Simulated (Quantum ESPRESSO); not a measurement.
# Energy of SrFe₂As₂ against its magnetic moment

SrFe₂As₂ (space group Fmmm, No. 69), a = 5.518 Å, b = 5.578 Å and c = 12.296 Å. The total spin moment was held at a series of values (the cell holds 5 atoms), computed with LDA in Quantum ESPRESSO (a plane-wave cutoff of 544 eV and 8 × 8 × 8 k-points). The second plot shows the slope dE/dM, which is the magnetic field needed to hold each moment. Energies count from the state without a moment.

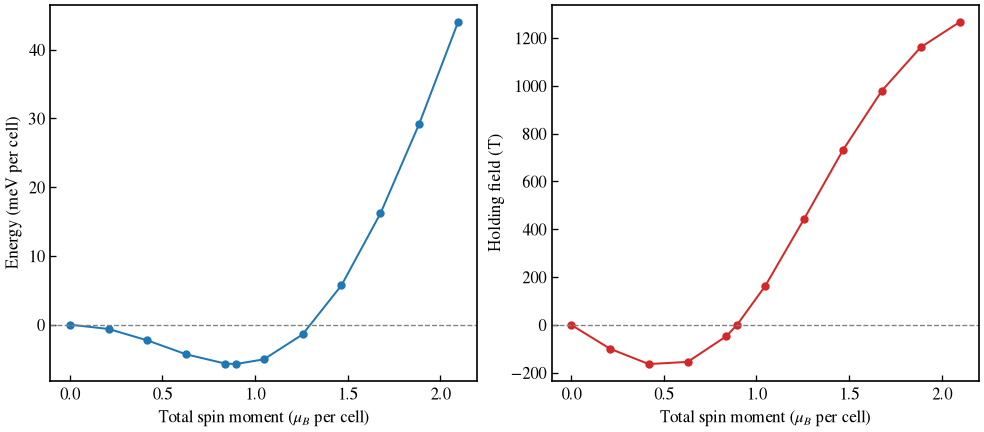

The energy falls as soon as a moment forms, so the state without spin is unstable, as by Stoner's criterion. A run with a free moment settles at 0.90 μB per cell, where the slope vanishes. The lowest point of the curve is 5.74 meV below the state without spin. Holding 2.10 μB would take about 1300 T. Only uniform moments are compared here; antiferromagnetic orders would need separate runs.

Measured cost of this study's runs, whether or not they are used above (Quantum ESPRESSO's pw.x, SCF, LDA, spin-polarised, SrFe2As2, 5 atoms, k-mesh 8×8×8, cutoff 544.2 eV): 12 runs, 1.9 to 6.9 min each, on 4 MPI ranks of Intel Xeon Platinum 8375C at 2.90GHz (Ice Lake), shared host.

[This study's Quantum ESPRESSO runs used version 7.5.]
